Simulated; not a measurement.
# HgBr: from the listed structure to its properties, part 4 of 4

The task, for HgBr: find the equilibrium cell, compute bands, density of states and charges, locate the band edges and the effective masses and compare with the cell as listed.

DFT PBE+D3(BJ), scalar-relativistic, plane waves, PAW. Earlier steps stand in the parts before.

### Step 9. The listed cell with its atoms relaxed

input.yaml reads:

```yaml
crystal:
  lattice:
    - [-2.33, 2.33, 5.56]
    - [2.33, -2.33, 5.56]
    - [2.33, 2.33, -5.56]
  atoms:
    - { symbol: Hg, position: [0.116, 0.116, 0.0] }
    - { symbol: Hg, position: [0.884, 0.884, 0.0] }
    - { symbol: Br, position: [0.347, 0.347, 0.0] }
    - { symbol: Br, position: [0.653, 0.653, 0.0] }
basis:
  ecutwfc: 420
kpoints:
  mp_grid: { grid: [8, 8, 8] }
hamiltonian:
  xc: pbe
  dispersion: d3bj
scf:
  occupations: { method: gaussian, width: 0.02 }
output:
  forces: true
  stress: true
  eigenvalues: true
  write_density: true
  write_potential: true
  elf: true
  volumetric_format: npy
relax:
  adjacent_minimum: "off"
  f_tol: 0.01
  max_steps: 40
```

Command:

```sh
> dft run input.yaml --threads 1 --pin off --max-ram 2560MiB --backend cpu --events-out ev --progress --plain --runs-dir out
```

What it wrote:

```text
Warning: output.stress: scf.convergence.dr2_threshold = 1e-7 eV (the SCF's general default) is looser than the 4e-10 eV advised for a printed stress (1e-10 eV for each atom of the cell: 4). What an SCF threshold leaves in a stress goes as its square root, and in the free energy as the threshold itself, and one threshold admits the most on a small cell: of the crystals measured, under no hybrid functional and no lock of the moments, on runs that ended without the residual-converged pass, on stresses that held no estimate of that error, the worst erred by over 100 MPa in a component at 1e-7 eV an atom and by under 5 at 1e-10. Every solve of this run answers to scf.convergence.dr2_threshold, and the tensor of one is reported: a single SCF on the reported geometry and on this run's grids (its basis.xc_grid and basis.ecutrho_ratio typed), with scf.convergence.dr2_threshold at 4e-10 eV or tighter, prints it and tightens no other solve. Else set scf.convergence.dr2_threshold to 4e-10 eV or tighter. The threshold is an SCF's pass mark: one that does not reach it within its budget of iterations ends unconverged, or closes short of it on a stop that the run arms, and scf.convergence.dr2_threshold's page says what that costs each kind of run
Warning: RAYON_NUM_THREADS=1 ignored (pool sized by the plan → 1); use --threads N
Engine: dft, aarch64-unknown-linux-gnu
Pseudopotentials: kind: paw
Pseudopotential: Hg, paw, valence charge 20, recommended cutoff 420 eV (normal), Hg.paw
Pseudopotential: Br, paw, valence charge 7, recommended cutoff 420 eV (normal), Br.paw
Functional definition: PBE
  parameter kappa = 0.804
  parameter beta = 0.06672455060314922
  exchange = pbe_x(kappa = kappa, mu = beta*pi^2/3)
  correlation = pbe_c(beta = beta)
Crystal: 4 atoms, lattice volume = 120.739 Å³
Basis set: ecut = 420 eV, 2339 PW (Γ), exchange–correlation on 90×90×90 points (8 copies of the dense FFT grid, shifted against one another)
Bands: 33, of which v1, the nominal top of the filled ones, is band 27 counted from 1 (26 counted from 0)
Symmetry: 16 space group operations
Space group: I4/mmm (ITA 139), of the structure as read, at distance tolerance 4.9e-5 Å
k-points: 59 of 512
Non-local potential: Hg, projectors of the file, l = 0: 3, l = 1: 2, l = 2: 2, l = 3: 1
Non-local potential: Br, projectors of the file, l = 0: 2, l = 1: 2, l = 2: 2
PAW form: soft (Blöchl's): semilocal exchange-correlation on the pseudo side does not see the compensation charge
PAW one-centre angular grid: Hg, 590 points (default); XC on 64 Gauss nodes
PAW one-centre angular grid: Br, 110 points (default); XC on 64 Gauss nodes
Initial density: superposition of atomic densities (neutral atoms: chi_scale 0, normalization atom), corrected by the library's trained network
Initial wavefunctions: pseudopotential atomic-orbital guess
Functional: x = pbe(κ = 0.804, μ = 0.2195149727645171), c = pbe(β = 0.06672455060314922)
SCF iter   1: F=—  HF=-33196.075920 eV  |F-HF|=—  |Δ(HF+E_count)|=         —  Δρ=9.56e-4  dr2=1.28e-3  ethr=1.77e-3  ⟨swp⟩=7.5  Hψ=8773  notcnv=0
preconditioner: auto → Resta (q_TF=auto, 2.386 Å⁻¹)  ε∞=4.8  [insulator: Δε(μ)=1.995 eV  Ē_g=10.704 eV  σ=0.020 eV  W_gap=1.00  n_scr=32 (ndim 8)  ℏωp=20.8 eV  f_vac=0.083  D(μ)=0.00/eV (n_scr^D=0)  ε∞_Penn≈4.8]
SCF iter   2: F=—  HF=-33196.078279 eV  |F-HF|=—  |Δ(HF+E_count)|=   2.36e-3  Δρ=5.16e-4  dr2=1.86e-4  ethr=2.36e-6  ⟨swp⟩=3.4  Hψ=5098  notcnv=0  defer=72
SCF iter   3: F=—  HF=-33196.078354 eV  |F-HF|=—  |Δ(HF+E_count)|=   7.49e-5  Δρ=2.42e-4  dr2=4.01e-5  ethr=3.44e-7  ⟨swp⟩=2.1  Hψ=2800  notcnv=0  defer=72
iter 4 did not close the SCF: its close was put off for the readings that it lacked (scf_convergence_deferred on its scf_iter line)
SCF iter   4: F=-33196.078392 eV  HF=-33196.078390 eV  |F-HF|=1.55e-6  |Δ(HF+E_count)|=   3.67e-5  Δρ=2.69e-5  dr2=8.91e-7  ethr=7.43e-8  ⟨swp⟩=2.0  Hψ=2974  notcnv=0  defer=72
iter 5 did not close the SCF: its close was put off for the readings that it lacked (scf_convergence_deferred on its scf_iter line)
SCF iter   5: F=-33196.078392 eV  HF=-33196.078392 eV  |F-HF|=2.04e-7  |Δ(HF+E_count)|=   1.57e-6  Δρ=8.72e-6  dr2=1.36e-7  ethr=1.65e-9  ⟨swp⟩=2.0  Hψ=2926  notcnv=0  defer=72
SCF iter   6: F=-33196.078392 eV  HF=-33196.078392 eV  |F-HF|=1.18e-8  |Δ(HF+E_count)|=   2.36e-7  Δρ=2.33e-6  dr2=1.06e-8  ethr=2.53e-10  ⟨swp⟩=11.4  Hψ=14663  notcnv=0
SCF 1 converged in 6 iterations: F = -33196.078392 eV  dr2 = 1.06e-8
relax step   1: F+E_penalty+E_count = -33196.07839217 eV  Δ(F+E_penalty+E_count) = +0.000e0 eV  max|allowed force component| = 7.814e-2 eV/Å  Δτ_max = 0.0000 Å  (6 SCF iters, dr2 threshold 2.50e-6 eV, accepted)
Initial density: handed on by an earlier stage of this run
Initial wavefunctions: those handed on with the density
iter 1 solved again at ethr=5.27e-6 eV; its pass at ethr=3.10e-3 eV (dr2=2.85e-3 eV) is discarded
SCF iter   1: F=—  HF=-33196.078528 eV  |F-HF|=—  |Δ(HF+E_count)|=         —  Δρ=1.96e-3  dr2=3.52e-3  ethr=5.27e-6  ⟨swp⟩=3.0  Hψ=7566  notcnv=0  defer=94
preconditioner: auto → Resta (q_TF=auto, 2.386 Å⁻¹)  ε∞=4.8  [insulator: Δε(μ)=1.795 eV  Ē_g=10.665 eV  σ=0.020 eV  W_gap=1.00  n_scr=32 (ndim 8)  ℏωp=20.8 eV  f_vac=0.083  D(μ)=0.00/eV (n_scr^D=0)  ε∞_Penn≈4.8]
SCF iter   2: F=—  HF=-33196.077716 eV  |F-HF|=—  |Δ(HF+E_count)|=   8.11e-4  Δρ=9.57e-4  dr2=5.13e-4  ethr=5.27e-6  ⟨swp⟩=2.0  Hψ=2648  notcnv=0  defer=94
SCF iter   3: F=—  HF=-33196.077654 eV  |F-HF|=—  |Δ(HF+E_count)|=   6.21e-5  Δρ=2.16e-4  dr2=2.25e-5  ethr=9.50e-7  ⟨swp⟩=2.0  Hψ=2829  notcnv=0  defer=94
SCF iter   4: F=—  HF=-33196.077574 eV  |F-HF|=—  |Δ(HF+E_count)|=   8.02e-5  Δρ=3.89e-5  dr2=1.77e-6  ethr=4.17e-8  ⟨swp⟩=2.1  Hψ=2858  notcnv=0  defer=94
SCF iter   5: F=-33196.077574 eV  HF=-33196.077574 eV  |F-HF|=7.91e-8  |Δ(HF+E_count)|=   1.45e-7  Δρ=1.15e-5  dr2=1.79e-7  ethr=7.07e-10  ⟨swp⟩=17.0  Hψ=16540  notcnv=0
SCF 2 converged in 5 iterations: F = -33196.077574 eV  dr2 = 1.79e-7
relax step   2: F+E_penalty+E_count = -33196.07757406 eV  Δ(F+E_penalty+E_count) = +8.181e-4 eV  max|allowed force component| = 1.818e-1 eV/Å  Δτ_max = 0.0283 Å  (5 SCF iters, dr2 threshold 3.82e-7 eV, rejected (line search))
SCF iter   1: F=—  HF=-33196.080380 eV  |F-HF|=—  |Δ(HF+E_count)|=         —  Δρ=1.17e-3  dr2=1.22e-3  ethr=1.96e-5  ⟨swp⟩=4.0  Hψ=4995  notcnv=0  defer=94
preconditioner: auto → Resta (q_TF=auto, 2.386 Å⁻¹)  ε∞=4.8  [insulator: Δε(μ)=1.911 eV  Ē_g=10.678 eV  σ=0.020 eV  W_gap=1.00  n_scr=32 (ndim 8)  ℏωp=20.8 eV  f_vac=0.083  D(μ)=0.00/eV (n_scr^D=0)  ε∞_Penn≈4.8]
SCF iter   2: F=—  HF=-33196.080077 eV  |F-HF|=—  |Δ(HF+E_count)|=   3.03e-4  Δρ=5.67e-4  dr2=1.67e-4  ethr=2.25e-6  ⟨swp⟩=2.2  Hψ=3120  notcnv=0  defer=94
SCF iter   3: F=—  HF=-33196.080056 eV  |F-HF|=—  |Δ(HF+E_count)|=   2.12e-5  Δρ=1.30e-4  dr2=7.57e-6  ethr=3.09e-7  ⟨swp⟩=2.0  Hψ=2800  notcnv=0  defer=94
SCF iter   4: F=—  HF=-33196.079981 eV  |F-HF|=—  |Δ(HF+E_count)|=   7.43e-5  Δρ=2.52e-5  dr2=6.19e-7  ethr=1.40e-8  ⟨swp⟩=2.0  Hψ=2841  notcnv=0  defer=94
SCF iter   5: F=-33196.079982 eV  HF=-33196.079982 eV  |F-HF|=3.54e-8  |Δ(HF+E_count)|=   6.43e-8  Δρ=6.65e-6  dr2=5.13e-8  ethr=1.85e-10  ⟨swp⟩=15.8  Hψ=15301  notcnv=0
SCF 3 converged in 5 iterations: F = -33196.079982 eV  dr2 = 5.13e-8
relax step   3: F+E_penalty+E_count = -33196.07998156 eV  Δ(F+E_penalty+E_count) = -1.589e-3 eV  max|allowed force component| = 9.947e-3 eV/Å  Δτ_max = 0.0138 Å  (5 SCF iters, accepted)
SCF converged after 5 iterations
Free energy (F): -33196.079982 eV
Harris-Foulkes:  -33196.079982 eV  (|F-HF|=3.54e-8)
Internal energy: -33196.079982 eV  (E = F + TS)
E sigma→0 (E₀):  -33196.079982 eV
Fermi energy:    6.984062 eV
--- Per-component energies (eV) ---
  E_band       = -1063.621183
  E_kinetic    = 1473.686896
  E_local      = -7559.748605  (includes V_loc(G=0)·N_el)
  E_nonlocal   = 286.822976
  E_hartree    = 3186.491521
  E_xc         = -968.192744
  E_vxc        = -729.486616  (∫ρ·V_xc dr)
  E_paw        = -24383.337970  (= ΣΔE_a)
  E_vpaw       = -907.884397  (= ΣTr[D̂ρ^β])
  E_aug_tail   = 0.001853  (compensation charges beyond the density's cutoff)
  E_ewald      = -5230.635191
  E_disp       = -1.168717  (pairwise vdW)
  E_smearing   = -0.000000  (= −TS)
  E_closure    = -0.000000  (closes the sum)
  Σ components = -33196.079982   (vs F -33196.079982, Δ=0.00e0)
--- Forces (eV/Å), atoms counted from 1 ---
  atom   1  Hg     0.00000000    -0.00000000    -0.00523298
  atom   2  Hg     0.00000000     0.00000000     0.00523298
  atom   3  Br     0.00000000    -0.00000000     0.00994691
  atom   4  Br     0.00000000     0.00000000    -0.00994691
  max |Σ_I F_I| component: 2.78e-17 eV/Å
--- Stress (GPa, compression-positive) ---
        0.141602       0.000000       0.000000
        0.000000       0.141602       0.000000
        0.000000      -0.000000       1.384664
  P = ⅓ Tr σ = 0.5560 GPa (5.560 kbar)
--- Band table (eV; the first three rows and the last of 59) ---
  k-point 0: bands = ["-107.4151", "-107.4083", "-56.0406", "-55.9007", "-55.8304", "-55.8304", "-55.8181", "-55.8181", "-8.1954", "-7.6130", "-0.9788", "0.1444", "0.1444", "0.7178", "0.7309", "0.8652", "0.9598", "0.9598", "0.9634", "1.2754", "2.8398", "3.2144", "3.3023", "4.3253", "4.3253", "4.7113", "4.7113", "9.0566", "11.9066", "11.9066", "12.7809", "13.1716", "14.0739"]
  k-point 1: bands = ["-107.4151", "-107.4083", "-56.0406", "-55.9007", "-55.8304", "-55.8304", "-55.8181", "-55.8181", "-8.1570", "-7.6266", "-0.9744", "0.1088", "0.1403", "0.6943", "0.7315", "0.8523", "0.8597", "0.9710", "1.0542", "1.2378", "2.5490", "3.0772", "3.2419", "4.2380", "4.6615", "4.8505", "5.2775", "9.1595", "10.7351", "11.4723", "13.2089", "13.2103", "13.9505"]
  k-point 2: bands = ["-107.4151", "-107.4083", "-56.0406", "-55.9007", "-55.8305", "-55.8304", "-55.8181", "-55.8181", "-8.0673", "-7.6644", "-0.9662", "0.0339", "0.1316", "0.6564", "0.7692", "0.8168", "0.8355", "0.9880", "1.1215", "1.1909", "2.2442", "2.9706", "3.4807", "4.0254", "4.5160", "5.3967", "5.4258", "9.3836", "10.4117", "11.0125", "12.4681", "12.8469", "13.4580"]
  k-point 58: bands = ["-107.4151", "-107.4083", "-56.0405", "-55.9008", "-55.8305", "-55.8305", "-55.8180", "-55.8180", "-7.9674", "-7.8447", "-0.9771", "0.0379", "0.0379", "0.6635", "0.7830", "0.7995", "0.9094", "0.9208", "1.1986", "1.1986", "2.1081", "3.5426", "3.8066", "3.8066", "5.0257", "5.0257", "5.1756", "8.5080", "11.5370", "12.5780", "13.1975", "13.1975", "14.6912"]
--- Relaxed structure (3 steps of the walk, 2 accepted, 0 SCFs on fresh bases) ---
  F+E_penalty+E_count = -33196.07998156 eV   max|allowed force component| = 9.947e-3 eV/Å
  atoms:
    - { symbol: Hg, position: [0.11655206593123732, 0.11655206593123732, 2.7929342172326966e-35] }
    - { symbol: Hg, position: [0.8834479340687627, 0.8834479340687627, 1.4368274296746245e-35] }
    - { symbol: Br, position: [0.34823901918243505, 0.34823901918243505, -5.731165590275187e-35] }
    - { symbol: Br, position: [0.651760980817565, 0.651760980817565, 1.501403943367866e-35] }
```

Run time: 30 s. Hardware: 1 thread of Arm Neoverse V2, shared host; peak memory 0.49 GiB.

Relaxation path:

| step | energy from step 1 (eV/cell) | largest force component (eV/Å) |
| --- | --- | --- |
| 1 | 0.0000 | 0.0781 |
| 2 | 0.0008 | 0.1818 |
| 3 | -0.0016 | 0.0099 |

Step 1 is the start. Step 2 was tried and not accepted.

Axes a, b and c in the maps are those of this run's conventional cell (a, b, c = 4.660, 4.660, 11.120 Å).

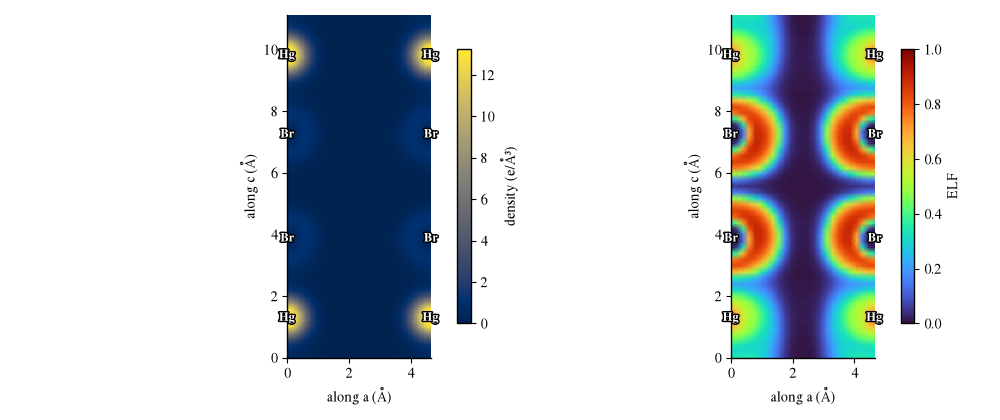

Density (left) and ELF (right) in a lattice plane of the grid's cell (edges 4.66 and 11.12 Å, at 0.000 of the third edge), which holds Hg and Br. Only atoms in the plane are labelled; the density scale stops at 13.24 e/Å³. Both are smooth fields of the valence electrons: close to the nuclei they are not physical.

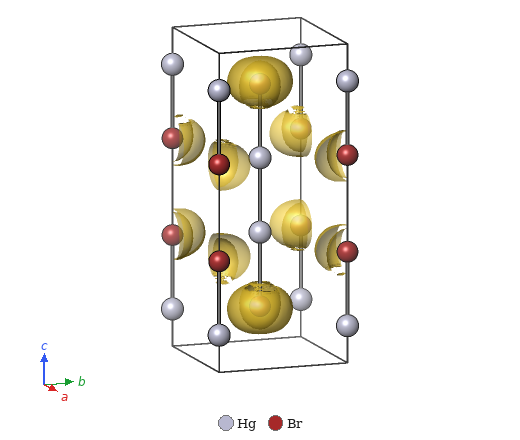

Surface of ELF = 0.84, drawn in one cell.

Maxima of ELF outside the ion cores: 0.90 beside Br, off the lines to its neighbours, 0.9 Å from Br; 0.90 in the shell around Br, 0.9 Å from Br.

### Step 10. A run with other settings

input.yaml, as its differences from that of step 9:

```diff
@@ -17,12 +17,10 @@
   dispersion: d3bj
+  hubbard: { sites: [{ species: Br, l: p, u_eff: 40.0 }] }
 scf:
   occupations: { method: gaussian, width: 0.02 }
+  max_iter: 60
 output:
   forces: true
+  eigenvalues: true
   stress: true
-  eigenvalues: true
-  write_density: true
-  write_potential: true
-  elf: true
-  volumetric_format: npy
 relax:
```

Command:

```sh
> dft run input.yaml --threads 1 --pin off --max-ram 2560MiB --backend cpu --events-out ev --progress --plain --runs-dir out
```

What it wrote, cut to the lines that bear on the results:

```text
Warning: output.stress: scf.convergence.dr2_threshold = 1e-7 eV (the SCF's general default) is looser than the 4e-10 eV advised for a printed stress (1e-10 eV for each atom of the cell: 4). What an SCF threshold leaves in a stress goes as its square root, and in the free energy as the [...]
Warning: RAYON_NUM_THREADS=1 ignored (pool sized by the plan → 1); use --threads N
[...]
  P = ⅓ Tr σ = 4.4279 GPa (44.279 kbar)
--- Band table (eV; the first three rows and the last of 59) ---
[...]
Occupation matrices written to <dir>
--- Relaxed structure (6 steps of the walk, 5 accepted, 0 SCFs on fresh bases) ---
  F+E_penalty+E_count = -33190.07840534 eV   max|allowed force component| = 8.485e-3 eV/Å
  atoms:
    - { symbol: Hg, position: [0.11140655264732124, 0.11140655264732124, -1.109908829102589e-35] }
    - { symbol: Hg, position: [0.8885934473526789, 0.8885934473526789, -1.8686828649981775e-35] }
    - { symbol: Br, position: [0.3479311260278473, 0.3479311260278473, 2.522520066142248e-35] }
    - { symbol: Br, position: [0.6520688739721527, 0.6520688739721527, 4.560716279585183e-36] }
```

Wall time 56 s (1 thread of Arm Neoverse V2, shared host); peak memory 0.6 GiB.

### Step 11. A look at that input

This run ends as converged, with warnings (stress scf threshold loose). Its log warns: «output.stress: scf.convergence.dr2_threshold = 1e-7 eV (the SCF's general default) is looser than the 4e-10 eV advised for a printed stress (1e-10 eV for each atom of the ...»

Look at the input: hamiltonian.hubbard.sites is [{species: Br, l: p, u_eff: 40.0}]. The Hubbard parameter is far from any physical value.

To undo it: delete hamiltonian.hubbard.sites.

```
    run     ending                                        energy change  pressure (GPa)  gap (eV)  force (eV/Å)  cycles  time
 step 9  converged                                                    0             0.6      1.91          0.01       -  30 s
altered  converged  +1.50 eV/atom (U changed: no physical gain or loss)             4.4      3.59          0.01       -  56 s
```

Changing the Hubbard U moves the energy by +1.50 eV/atom, and the pressure goes from 0.6 to 4.4 GPa and the gap on the mesh goes from 1.91 to 3.59 eV. The U term adds an energy of its own, so the shift says nothing about which run is better. U shifts the shell's levels, filled ones down and empty ones up, which widens the gap here.

### Step 12. Outcome

This closing draws on all 4 parts. Changes of volume or cell count from the first structure of part 1.

| quantity | value |
| --- | --- |
| relaxed cell (conventional) | a = 4.650 Å, b = 4.650 Å, c = 11.282 Å, α = 90.00°, β = 90.00°, γ = 90.00° |
| space group (0.01 Å) | I4/mmm (No. 139) |
| volume | 30.50 Å³/atom |
| gap | 1.79 eV, indirect on the path |
| Bader charges | Hg +0.41, Br -0.41 e |
| gap over the zone | 1.79 eV, indirect |
| valence top, conduction bottom (fractional k) | (0.138, -0.292, 0.292), (0.307, 0.310, -0.310) |
| hole masses | 0.45 to 11.37 m0 along the directions sampled |
| electron masses | 0.14 to 0.88 m0 along the directions sampled |
| listed cell | 2.1 meV/atom above the relaxed cell, 0.8 GPa, gap 2.00 eV |
| listed cell, atoms relaxed | 1.7 meV/atom above the relaxed cell, 0.6 GPa, gap 1.91 eV |
| step 5, run with ecutwfc 14.7 Ry (against step 4) | +5.58 eV/atom; the pressure goes from 0.0 to -0.8 GPa; the gap on the mesh goes from 1.91 to 1.83 eV |
| step 10, run with hubbard.sites [{species: Br, l: p, u_eff: 40.0}] (against step 9) | converged; not a sound result |

**Reading.** The cell grew by 1.0 % in volume on relaxing. It has a gap of 1.79 eV, with the valence top between S0 and Γ and the conduction bottom between Γ and M on the path. Of the projected weight, the top eV of the valence band is Br 4p (80 %), and the lowest eV of the conduction band Hg 6s (64 %) and Br 4p (30 %). Bader charges of up to 0.4 e point to polar bonding. Electron masses come out at 0.14 to 0.88 and hole masses at 0.45 to 11.37 m0. These cover the sampled directions only. Held at the listed cell, the crystal is under 0.6 GPa and lies 1.7 meV/atom higher. These runs have no spin-orbit coupling; with Hg it would split and shift bands. The path finds a smaller gap than the mesh does.
